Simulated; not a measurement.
# Optical absorption of PbS by PBE, PBEsol and r²SCAN

Galena (PbS), space group Fm3̄m (No. 225), with a = 5.930 Å. The same cell was run with PBE, PBEsol and r²SCAN on 10 × 10 × 10 k-points with the bands interpolated in between, for independent particles. The plot shows ε₂.

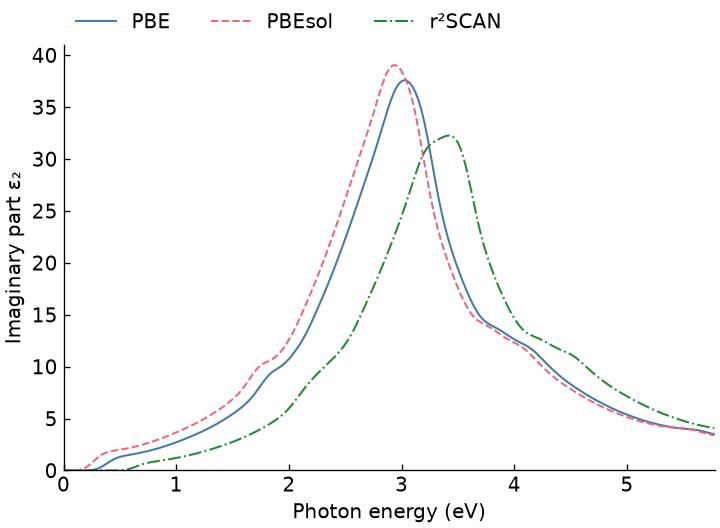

| functional | smallest vertical gap (eV) | ε∞ | one peak of ε₂ (eV) |
| --- | --- | --- | --- |
| PBE | 0.36 | 17.80 | 3.0 |
| PBEsol | 0.25 | 19.74 | 2.9 |
| r²SCAN | 0.62 | 14.45 | 3.4 |

r²SCAN opens the widest vertical gap, 0.62 eV, 0.37 eV more than PBEsol, and has the lowest ε∞. Local fields are left out. These functionals as a rule give too small a gap, while the missing spin–orbit coupling, sizeable for Pb, as a rule widens it.

Unless a measurement is named, the values are calculated.

Measured cost of the runs behind these results (SCF, optical response and bands, PbS, 2 atoms, k-mesh 7×7×7, dense mesh 10×10×10), all on 4 threads of Arm Neoverse V2, shared host:

| level | cutoff | wall time |
| --- | --- | --- |
| PBEsol | 420 eV | 4.3 s |
| r2SCAN | 500 eV | 8.9 s |
| PBE | 420 eV | 4.2 s |
